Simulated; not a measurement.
# C (Fd-3m): Bi_C, q = 0

Wanted: the geometry of Bi_C at charge 0 in C (Fd-3m), and the states that it brings. We take a cell of 128 host atoms with 1 C taken out and 1 Bi put in.

Main program and level: unnamed code; plane-wave PAW DFT, PBEsol; relaxation and single points of a defect supercell.

## Step 1: Starting point

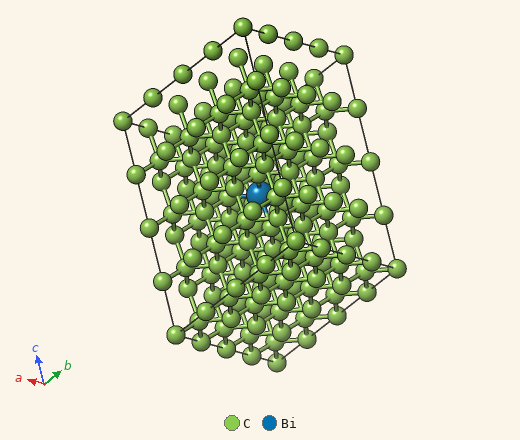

The starting structure, seen slightly off an axis (carbon green, bismuth blue). Bonds to atoms that aren't drawn are left out. Some periodic images of atoms are drawn too.

The cell holds 128 atoms: 127 C and 1 Bi. Cell: a = 10.052 Å, b = 10.052 Å, c = 10.052 Å, α = 60.0°, β = 60.0°, γ = 60.0°. It derives from C (space group Fd-3m). Nearest the centre at fractional (0.500, 0.500, 0.500): Bi85 at 0.00 Å, C86 at 1.54 Å, C84 at 1.54 Å, C78 at 1.54 Å, C54 at 1.54 Å, C87 at 2.51 Å, C83 at 2.51 Å, C79 at 2.51 Å.

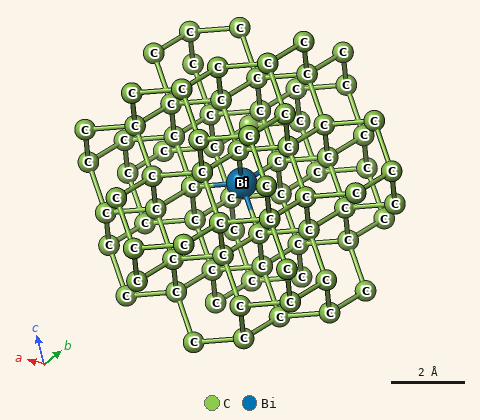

The atoms within 5 Å of the centre.

Known beforehand: the electronic dielectric constant, 5.87, and the static one, 5.87, from a response run on this crystal (DFPT, PBEsol) at that run's own cell.

The cell's shortest repeat is 10.1 Å.

The total moment is held at 1 μB.

## Step 2: Relaxation, PBEsol

Each atom starts 0.05 Å or so off its site in a random direction: a symmetric start keeps its symmetry, and would miss off-centre moves and Jahn–Teller distortions. Forces are taken at one point at (¼, ¼, ¼). The electron count is odd, so at least one spin is unpaired; this run locks the moment at 1 μB.

q0_M1.relax/input.yaml reads:

```yaml
crystal:
  lattice:
    - [0.0, 7.10752372, 7.10752372]
    - [7.10752372, 0.0, 7.10752372]
    - [7.10752372, 7.10752372, 0.0]
  atoms:
    - { symbol: C, position: [0.0, 0.0, 0.0] }
    - { symbol: C, position: [0.0625, 0.0625, 0.0625] }
[... 19 atom lines left out ...]
    - { symbol: C, position: [0.0625, 0.5625, 0.5625] }
[... 1 atom line left out ...]
    - { symbol: C, position: [0.0625, 0.5625, 0.8125] }
[... 21 atom lines left out ...]
    - { symbol: C, position: [0.3125, 0.3125, 0.5625] }
    - { symbol: C, position: [0.25, 0.25, 0.75] }
    - { symbol: C, position: [0.3125, 0.3125, 0.8125] }
[... 3 atom lines left out ...]
    - { symbol: C, position: [0.3125, 0.5625, 0.3125] }
    - { symbol: C, position: [0.25, 0.5, 0.5] }
    - { symbol: C, position: [0.3125, 0.5625, 0.5625] }
    - { symbol: C, position: [0.25, 0.5, 0.75] }
    - { symbol: C, position: [0.3125, 0.5625, 0.8125] }
[... 2 atom lines left out ...]
    - { symbol: C, position: [0.25, 0.75, 0.25] }
    - { symbol: C, position: [0.3125, 0.8125, 0.3125] }
    - { symbol: C, position: [0.25, 0.75, 0.5] }
    - { symbol: C, position: [0.3125, 0.8125, 0.5625] }
    - { symbol: C, position: [0.25, 0.75, 0.75] }
[... 6 atom lines left out ...]
    - { symbol: C, position: [0.5625, 0.0625, 0.5625] }
[... 1 atom line left out ...]
    - { symbol: C, position: [0.5625, 0.0625, 0.8125] }
[... 3 atom lines left out ...]
    - { symbol: C, position: [0.5625, 0.3125, 0.3125] }
    - { symbol: C, position: [0.5, 0.25, 0.5] }
    - { symbol: C, position: [0.5625, 0.3125, 0.5625] }
    - { symbol: C, position: [0.5, 0.25, 0.75] }
    - { symbol: C, position: [0.5625, 0.3125, 0.8125] }
[... 1 atom line left out ...]
    - { symbol: C, position: [0.5625, 0.5625, 0.0625] }
    - { symbol: C, position: [0.5, 0.5, 0.25] }
    - { symbol: C, position: [0.5625, 0.5625, 0.3125] }
    - { symbol: Bi, position: [0.5, 0.5, 0.5] }
    - { symbol: C, position: [0.5625, 0.5625, 0.5625] }
    - { symbol: C, position: [0.5, 0.5, 0.75] }
    - { symbol: C, position: [0.5625, 0.5625, 0.8125] }
[... 1 atom line left out ...]
    - { symbol: C, position: [0.5625, 0.8125, 0.0625] }
    - { symbol: C, position: [0.5, 0.75, 0.25] }
    - { symbol: C, position: [0.5625, 0.8125, 0.3125] }
    - { symbol: C, position: [0.5, 0.75, 0.5] }
    - { symbol: C, position: [0.5625, 0.8125, 0.5625] }
[... 7 atom lines left out ...]
    - { symbol: C, position: [0.8125, 0.0625, 0.5625] }
[... 4 atom lines left out ...]
    - { symbol: C, position: [0.75, 0.25, 0.25] }
    - { symbol: C, position: [0.8125, 0.3125, 0.3125] }
    - { symbol: C, position: [0.75, 0.25, 0.5] }
    - { symbol: C, position: [0.8125, 0.3125, 0.5625] }
    - { symbol: C, position: [0.75, 0.25, 0.75] }
[... 2 atom lines left out ...]
    - { symbol: C, position: [0.8125, 0.5625, 0.0625] }
    - { symbol: C, position: [0.75, 0.5, 0.25] }
    - { symbol: C, position: [0.8125, 0.5625, 0.3125] }
    - { symbol: C, position: [0.75, 0.5, 0.5] }
[... 5 atom lines left out ...]
    - { symbol: C, position: [0.75, 0.75, 0.25] }
[... 4 atom lines left out ...]
    - { symbol: C, position: [0.8125, 0.8125, 0.8125] }
  host:
    repeats: [4, 4, 4]
    atoms:
      - { symbol: C, position: [0.0, 0.0, 0.0] }
      - { symbol: C, position: [0.25, 0.25, 0.25] }
basis:
  ecutwfc: 420
  xc_grid: 2
hamiltonian:
  xc: pbesol
  pseudopotentials: { kind: paw, paw: { folder: soft_1 }, xc_functional: pbe }
kpoints:
  mp_grid: { grid: [1, 1, 1], shift: [0.25, 0.25, 0.25] }
magnetization:
  spin_polarized: true
  initial_magnetization: 1
  spin_locking: { lock_magnetization: hard }
scf:
  occupations: { method: fixed }
  max_iter: 100
output:
  forces: true
  charged_corrections:
    epsilon: 5.87
    static_epsilon: 5.87
    defect_position: [0.5, 0.5, 0.5]
relax:
  f_tol: 0.02
  max_steps: 80
  random_displacement: { amplitude: 0.05, seed: 2345 }
checkpoint:
  write: "../q0_M1.relax.run"
  compress: false
  write_wavefunctions: true
  write_every: 100000
```

On the command line:

```
$ dft run input.yaml --threads 4 --pin off --max-ram 7536MiB --backend cpu --events-out ev --progress --plain --runs-dir out
```

Numbers of over 12 decimals in the logs are rounded to 6 here.

Log:

```text
[... repeated set-up lines and file paths are left out, and long positions are rounded to six places ...]
Engine: dft, aarch64-unknown-linux-gnu
Pseudopotentials: kind: paw
Pseudopotential: C, paw, valence charge 4, recommended cutoff 420 eV (normal), soft_1/C.paw
Pseudopotential: Bi, paw, valence charge 15, recommended cutoff 420 eV (normal), soft_1/Bi.paw
Functional definition: PBEsol
  exchange = pbesol_x
  correlation = pbesol_c
Crystal: 128 atoms, lattice volume = 718.100 Å³
Basis set: ecut = 420 eV, 14163 PW (Γ), exchange–correlation on 144×144×144 points (8 copies of the dense FFT grid, shifted against one another)
Bands: 390, of which v1, the nominal top of the filled ones, is band 262 counted from 1 (261 counted from 0)
Symmetry: 1 space group operations
k-points: 1
Non-local potential: C, projectors of the file, l = 0: 2, l = 1: 2, l = 2: 1
Non-local potential: Bi, projectors of the file, l = 0: 2, l = 1: 2, l = 2: 2, l = 3: 1
PAW form: soft (Blöchl's): semilocal exchange-correlation on the pseudo side does not see the compensation charge
PAW frozen core: C, regenerated for the run's functional, and the local potential with it (the file was generated under x = pbe(κ = 0.804, μ = 0.219515), c = pbe(β = 0.066725))
PAW frozen core: Bi, regenerated for the run's functional, and the local potential with it (the file was generated under x = pbe(κ = 0.804, μ = 0.219515), c = pbe(β = 0.066725))
PAW one-centre angular grid: C, 110 points (default); XC on 64 Gauss nodes
PAW one-centre angular grid: Bi, 590 points (default); XC on 64 Gauss nodes
Initial density: superposition of atomic densities (chi_scale 0.1, normalization cell, long waves kept (reshape's long-wave potential 0.25 eV rms))
Starting moments: Σ|m| = 1 μB on 128 of 128 sites
Initial wavefunctions: pseudopotential atomic-orbital guess
Functional: x = pbesol(κ = 0.804, μ = 0.123457), c = pbesol(β = 0.046)
SCF iter   1: F=—  HF=-43560.628716 eV  |F-HF|=—  |Δ(HF+E_count)|=         —  Δρ=7.30e-2 (↑7.30e-2 ↓7.30e-2)  dr2=1.15e2  dr2_m=9.73e-3  M=1.000 μB ∫|m|=1.000 μB  β_m=0.30  ethr=3.10e-3  ⟨swp⟩=8.0  Hψ=3086  notcnv=0  defer=246
preconditioner: auto → Resta (q_TF=auto, 2.588 Å⁻¹)  ε∞=4.3  [insulator: Δε(μ)=0.113 eV  Ē_g=17.377 eV  n_scr=180 (ndim 8)  ℏωp=31.5 eV  f_vac=0.000  ε∞_Penn≈4.3]
spin=Collinear: Resta preconditioning applied to the charge; magnetization (m = ρ↑ − ρ↓) channel mixes plain (no charge-response kernel on spin).
SCF iter   2: F=—  HF=-43539.483391 eV  |F-HF|=—  |Δ(HF+E_count)|=    2.11e1  Δρ=5.22e-2 (↑5.20e-2 ↓5.22e-2)  dr2=5.77e1  dr2_m=2.83e-3  M=1.000 μB ∫|m|=1.002 μB  β_m=0.65  ethr=3.10e-3  ⟨swp⟩=3.5  Hψ=1338  notcnv=0  defer=246
SCF iter   3: F=—  HF=-43517.331795 eV  |F-HF|=—  |Δ(HF+E_count)|=    2.22e1  Δρ=4.76e-3 (↑4.76e-3 ↓4.74e-3)  dr2=4.55e-1  dr2_m=7.35e-4  M=1.000 μB ∫|m|=1.022 μB  β_m=0.70  ethr=3.10e-3  ⟨swp⟩=5.0  Hψ=1389  notcnv=0  defer=248
SCF iter   4: F=—  HF=-43517.429481 eV  |F-HF|=—  |Δ(HF+E_count)|=   9.77e-2  Δρ=1.97e-3 (↑1.97e-3 ↓1.95e-3)  dr2=4.50e-2  dr2_m=7.38e-5  M=1.000 μB ∫|m|=1.025 μB  β_m=0.85  ethr=8.69e-5  ⟨swp⟩=5.0  Hψ=1665  notcnv=0  defer=253
SCF iter   5: F=—  HF=-43517.462310 eV  |F-HF|=—  |Δ(HF+E_count)|=   3.28e-2  Δρ=4.27e-4 (↑4.27e-4 ↓4.16e-4)  dr2=5.52e-3  dr2_m=6.71e-6  M=1.000 μB ∫|m|=1.025 μB  β_m=0.78  ethr=8.61e-6  ⟨swp⟩=4.0  Hψ=1076  notcnv=0  defer=253
SCF iter   6: F=—  HF=-43517.460903 eV  |F-HF|=—  |Δ(HF+E_count)|=   1.41e-3  Δρ=1.02e-4 (↑1.02e-4 ↓9.90e-5)  dr2=1.38e-4  dr2_m=4.72e-7  M=1.000 μB ∫|m|=1.025 μB  β_m=0.81  ethr=1.06e-6  ⟨swp⟩=4.0  Hψ=1557  notcnv=0  defer=253
SCF iter   7: F=—  HF=-43517.460915 eV  |F-HF|=—  |Δ(HF+E_count)|=   1.15e-5  Δρ=2.69e-5 (↑2.62e-5 ↓2.69e-5)  dr2=8.90e-6  dr2_m=1.10e-7  M=1.000 μB ∫|m|=1.025 μB  β_m=0.85  ethr=1.91e-9  ⟨swp⟩=5.5  Hψ=3605  notcnv=0
SCF iter   8: F=-43517.460921 eV  HF=-43517.460921 eV  |F-HF|=1.31e-7  |Δ(HF+E_count)|=   6.66e-6  Δρ=7.48e-6 (↑7.32e-6 ↓7.48e-6)  dr2=7.93e-7  dr2_m=1.60e-8  M=1.000 μB ∫|m|=1.025 μB  ethr=1.70e-9  ⟨swp⟩=5.0  Hψ=2123  notcnv=0
SCF 1 converged in 8 iterations: F = -43517.460921 eV  dr2 = 7.93e-7
  greatest PAW one-centre occupation: 0.994 electrons in one spin orbital (limit 2), on the Bi atom at site 84 (counted from 0), in its partial waves of l = 2
relax step   1: F+E_penalty+E_count = -43517.46092136 eV  Δ(F+E_penalty+E_count) = +0.000e0 eV  max|allowed force component| = 2.648e1 eV/Å  Δτ_max = 0.0000 Å  (8 SCF iters, dr2 threshold 1.00e-5 eV, accepted)
[... the SCF cycles and remarks between the steps are left out from here to the last step ...]
relax step   2: F+E_penalty+E_count = -43538.18194578 eV  Δ(F+E_penalty+E_count) = -2.072e1 eV  max|allowed force component| = 8.753e0 eV/Å  Δτ_max = 0.1949 Å  (7 SCF iters, dr2 threshold 1.00e-4 eV, accepted)
relax step   3: F+E_penalty+E_count = -43546.59420589 eV  Δ(F+E_penalty+E_count) = -8.412e0 eV  max|allowed force component| = 1.139e0 eV/Å  Δτ_max = 0.1994 Å  (6 SCF iters, dr2 threshold 1.00e-4 eV, accepted)
relax step   4: F+E_penalty+E_count = -43546.80642550 eV  Δ(F+E_penalty+E_count) = -2.122e-1 eV  max|allowed force component| = 4.271e-1 eV/Å  Δτ_max = 0.0338 Å  (6 SCF iters, dr2 threshold 8.11e-5 eV, accepted)
relax step   5: F+E_penalty+E_count = -43546.84573780 eV  Δ(F+E_penalty+E_count) = -3.931e-2 eV  max|allowed force component| = 8.007e-2 eV/Å  Δτ_max = 0.0279 Å  (6 SCF iters, dr2 threshold 1.14e-5 eV, accepted)
relax step   6: F+E_penalty+E_count = -43546.77714143 eV  Δ(F+E_penalty+E_count) = +6.860e-2 eV  max|allowed force component| = 5.308e-1 eV/Å  Δτ_max = 0.0695 Å  (7 SCF iters, dr2 threshold 4.01e-7 eV, rejected (line search))
SCF iter   1: F=—  HF=-43546.867544 eV  |F-HF|=—  |Δ(HF+E_count)|=         —  Δρ=1.91e-3 (↑1.91e-3 ↓1.53e-3)  dr2=6.03e-2  dr2_m=1.97e-3  M=1.000 μB ∫|m|=1.080 μB  β_m=0.30  ethr=1.22e-4  ⟨swp⟩=7.5  Hψ=1605  notcnv=0  defer=250
SCF iter   2: F=—  HF=-43546.858181 eV  |F-HF|=—  |Δ(HF+E_count)|=   9.36e-3  Δρ=1.32e-3 (↑1.32e-3 ↓1.07e-3)  dr2=2.58e-2  dr2_m=9.74e-4  M=1.000 μB ∫|m|=1.081 μB  β_m=0.60  ethr=1.15e-5  ⟨swp⟩=2.5  Hψ=1109  notcnv=0  defer=253
SCF iter   3: F=—  HF=-43546.851000 eV  |F-HF|=—  |Δ(HF+E_count)|=   7.18e-3  Δρ=1.83e-4 (↑1.83e-4 ↓1.29e-4)  dr2=2.93e-4  dr2_m=2.88e-5  M=1.000 μB ∫|m|=1.082 μB  β_m=0.66  ethr=4.94e-6  ⟨swp⟩=3.0  Hψ=1073  notcnv=0  defer=252
SCF iter   4: F=—  HF=-43546.850989 eV  |F-HF|=—  |Δ(HF+E_count)|=   1.15e-5  Δρ=4.61e-5 (↑4.61e-5 ↓4.11e-5)  dr2=2.02e-5  dr2_m=2.85e-6  M=1.000 μB ∫|m|=1.083 μB  β_m=0.78  ethr=5.61e-8  ⟨swp⟩=2.5  Hψ=1069  notcnv=0  defer=250
SCF iter   5: F=—  HF=-43546.850305 eV  |F-HF|=—  |Δ(HF+E_count)|=   6.84e-4  Δρ=9.68e-6 (↑9.68e-6 ↓6.93e-6)  dr2=1.12e-6  dr2_m=1.51e-7  M=1.000 μB ∫|m|=1.083 μB  β_m=0.83  ethr=3.86e-9  ⟨swp⟩=3.0  Hψ=1068  notcnv=0  defer=247
iter 6 did not close the SCF: its close was put off for a magnetic moment that had not settled (scf_convergence_deferred on its scf_iter line)
SCF iter   6: F=-43546.850305 eV  HF=-43546.850305 eV  |F-HF|=8.41e-9  |Δ(HF+E_count)|=   1.16e-7  Δρ=2.38e-6 (↑1.81e-6 ↓2.38e-6)  dr2=6.16e-8  dr2_m=9.61e-9  M=1.000 μB ∫|m|=1.083 μB  β_m=0.87  ethr=1.91e-11  ⟨swp⟩=5.0  Hψ=2091  notcnv=0
SCF iter   7: F=-43546.850305 eV  HF=-43546.850305 eV  |F-HF|=1.79e-9  |Δ(HF+E_count)|=   1.33e-8  Δρ=5.10e-7 (↑4.72e-7 ↓5.10e-7)  dr2=4.18e-9  dr2_m=5.14e-10  M=1.000 μB ∫|m|=1.083 μB  ethr=1.18e-11  ⟨swp⟩=2.0  Hψ=1900  notcnv=0
SCF 7 converged in 7 iterations: F = -43546.850305 eV  dr2 = 4.18e-9
relax step   7: F+E_penalty+E_count = -43546.85030517 eV  Δ(F+E_penalty+E_count) = -4.567e-3 eV  max|allowed force component| = 1.229e-2 eV/Å  Δτ_max = 0.0116 Å  (7 SCF iters, accepted)
NSCF: frozen V_eff on 1 k-points
the band table was solved once a step of the walk had ended and its energy, with any forces and stress, was formed, with the checks that follow a solve (3707 applications of the Hamiltonian). They found nothing against the state; [...]
SCF converged after 7 iterations
Stability checked in part: among states of this total moment the steps that led to this state did not find it unstable. No probe was made; neither looks for a lower state of another moment (fixed_total_moment; see scf.lower_state_search)
Magnetization: 1.0000 μB (262.0000 up, 261.0000 down)
Absolute magnetization: 1.0833 μB (∫|ρ↑−ρ↓|, with the PAW one-centre terms)
Spin contamination: 0.0007 ħ² per cell (⟨S²⟩ above its minimum at these occupations)
Per-site moments (μB) at R_I (Å): [(0.000241067, 0.634172), (0.000152911, 0.633789), (0.00045175, 0.633270), [... 125 left out ...]
Free energy (F): -43546.850305 eV
Harris-Foulkes:  -43546.850305 eV  (|F-HF|=1.79e-9)
Internal energy: -43546.850305 eV  (E = F + TS)
E sigma→0 (E₀):  -43546.850305 eV
Fermi energy:    17.755909 (↑ 17.755909, ↓ 14.209137) eV
--- Per-component energies (eV) ---
  E_band       = 2451.833331
  E_kinetic    = 11791.183342
  E_local      = -7870.455958  (includes V_loc(G=0)·N_el)
  E_nonlocal   = 3341.327726
  E_hartree    = 2060.898552
  E_xc         = -6201.876853
  E_vxc        = -7629.835768  (∫ρ·V_xc dr)
  E_paw        = -22723.144295  (= ΣΔE_a)
  E_vpaw       = -1302.185824  (= ΣTr[D̂ρ^β])
  E_aug_tail   = 0.002799  (compensation charges beyond the density's cutoff)
  E_ewald      = -23947.555174
  E_core_change = 2.769556  (= ΣΔE_core)
  E_smearing   = -0.000000  (= −TS)
  E_closure    = 0.000000  (closes the sum)
  Σ components = -43546.850305   (vs F -43546.850305, Δ=0.00e0)
--- Forces (eV/Å), atoms counted from 1 ---
  atom   1  C     -0.00351826    -0.00415930    -0.00203915
  atom   2  C      0.00407084     0.00447925     0.00346177
  [... 50 atoms left out ...]
  atom  53  C      0.00314800     0.00097489     0.00173293
  atom  54  C      0.00992917     0.00200630     0.00548565
  atom  55  C     -0.00329481     0.00009679     0.00408298
  [... 22 atoms left out ...]
  atom  78  C     -0.00281018     0.01076223     0.00275908
  [... 4 atoms left out ...]
  atom  83  C      0.00043088     0.00177715     0.00261873
  atom  84  C      0.00626650     0.00099780     0.00475001
  atom  85  Bi    -0.00408303    -0.00009277     0.00878957
  atom  86  C     -0.01178614    -0.01229470    -0.01109603
  [... 22 atoms left out ...]
  atom 109  C     -0.00041929     0.00056058     0.00634128
  [... 7 atoms left out ...]
  atom 117  C      0.00159686     0.00186816     0.00316172
  [... 11 atoms left out ...]
  max |Σ_I F_I| component: 2.69e-5 eV/Å
--- Band table (eV) ---
  k-point 0 ↑: bands = ["-9.0749", "-9.0633", "-9.0627", "-8.6502", [... 382 left out ...] "24.8254", "24.8768", "24.8880", "24.8881"]
  k-point 0 ↓: bands = ["-9.0173", "-9.0105", "-9.0099", "-8.6078", [... 382 left out ...] "24.8390", "24.8984", "24.8985", "24.9028"]
--- Relaxed structure (7 steps of the walk, 6 accepted, 0 SCFs on fresh bases) ---
  F+E_penalty+E_count = -43546.85030517 eV   max|allowed force component| = 1.229e-2 eV/Å
  atoms:
    - { symbol: C, position: [-7.819157204186139e-5, -0.000223, 0.000123] }
    - { symbol: C, position: [0.062461, 0.062322, 0.062651] }
    [... 50 atoms left out ...]
    - { symbol: C, position: [0.239292, 0.501702, 0.502068] }
    - { symbol: C, position: [0.261462, 0.579546, 0.579943] }
    - { symbol: C, position: [0.238714, 0.501899, 0.757213] }
    [... 22 atoms left out ...]
    - { symbol: C, position: [0.579665, 0.261420, 0.579909] }
    [... 4 atoms left out ...]
    - { symbol: C, position: [0.501865, 0.501717, 0.239490] }
    - { symbol: C, position: [0.579737, 0.579561, 0.261679] }
    - { symbol: Bi, position: [0.499004, 0.498955, 0.499250] }
    - { symbol: C, position: [0.578247, 0.578090, 0.578452] }
    [... 22 atoms left out ...]
    - { symbol: C, position: [0.756955, 0.238589, 0.502277] }
    [... 7 atoms left out ...]
    - { symbol: C, position: [0.756245, 0.501516, 0.501870] }
    [... 11 atoms left out ...]
```

Wall time 4.3 min (4 threads of Arm Neoverse V1, shared host); peak memory 3.4 GiB; 17 min of CPU time.

The steps of the relaxation:

```csv
step,energy less that of the first step (eV),largest force component (eV/Å)
1,0.0000,26.4836
2,-20.7210,8.7533
3,-29.1333,1.1391
4,-29.3455,0.4271
5,-29.3848,0.0801
6,-29.3162,0.5308
7,-29.3894,0.0123
```

Relaxation step 6 was tried and not accepted.

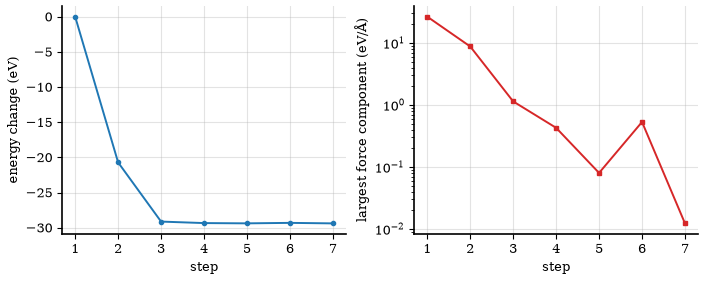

Energy and largest force along the relaxation.

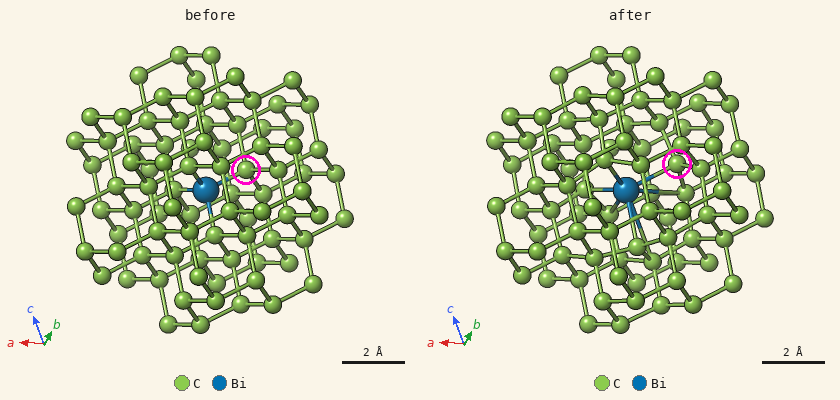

Before and after: the atoms that start within 5 Å of the centre. C54, which moves most, is ringed if it is among them.

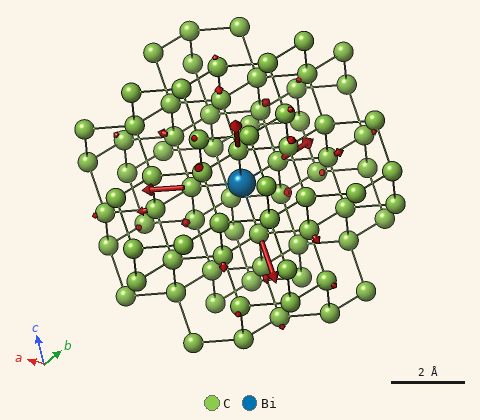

Displacements in the relaxation from the typed sites near the centre, exaggerated, the mean shift taken out; the longest in the cell stands for 0.42 Å.

The atoms that moved most (Å, from the sites as typed, ahead of the random displacement, the mean shift of all atoms taken out):

```
atom      dx      dy      dz  length
 C54   0.246  -0.239  -0.239   0.418
 C84  -0.239  -0.239   0.246   0.418
 C78  -0.239   0.245  -0.239   0.417
 C86   0.225   0.225   0.225   0.390
 C55   0.065  -0.029  -0.065   0.097
 C61   0.065  -0.064  -0.030   0.096
C115  -0.064  -0.029   0.065   0.096
 C91  -0.029  -0.064   0.065   0.096
```

The largest force component ends at 0.0123 eV/Å, within the tolerance of 0.02 eV/Å. The energy fell by 29.39 eV, counted from the randomly displaced start.

Neighbours of Bi85 at the end:

| atom | distance (Å) |
| --- | --- |
| C78 | 1.950 |
| C54 | 1.950 |
| C86 | 1.950 |
| C84 | 1.950 |
| C53 | 2.583 |
| C83 | 2.583 |
| C77 | 2.583 |
| C61 | 2.604 |
| C91 | 2.605 |
| C55 | 2.605 |
| C79 | 2.605 |
| C115 | 2.605 |
| C109 | 2.605 |
| C93 | 2.612 |
| C87 | 2.612 |
| C117 | 2.612 |

[end of part 1 of 2]

[Logs are printed without paths, hosts, clocks, repeated set-up lines and the standing remarks that a program may print on its own settings, such as how far it seeks lower states.]

[Hosts, paths, dates, database ids (printed as entryN), source tags and the programs' standing remarks are cut or masked in the printed files.]

[A defect's name tells the site on which it was built; relaxed atoms can leave that site.]

[For some hosts the program warned that the k-mesh of the response run may be too coarse for force constants and the static dielectric constant; such warnings are not shown here.]
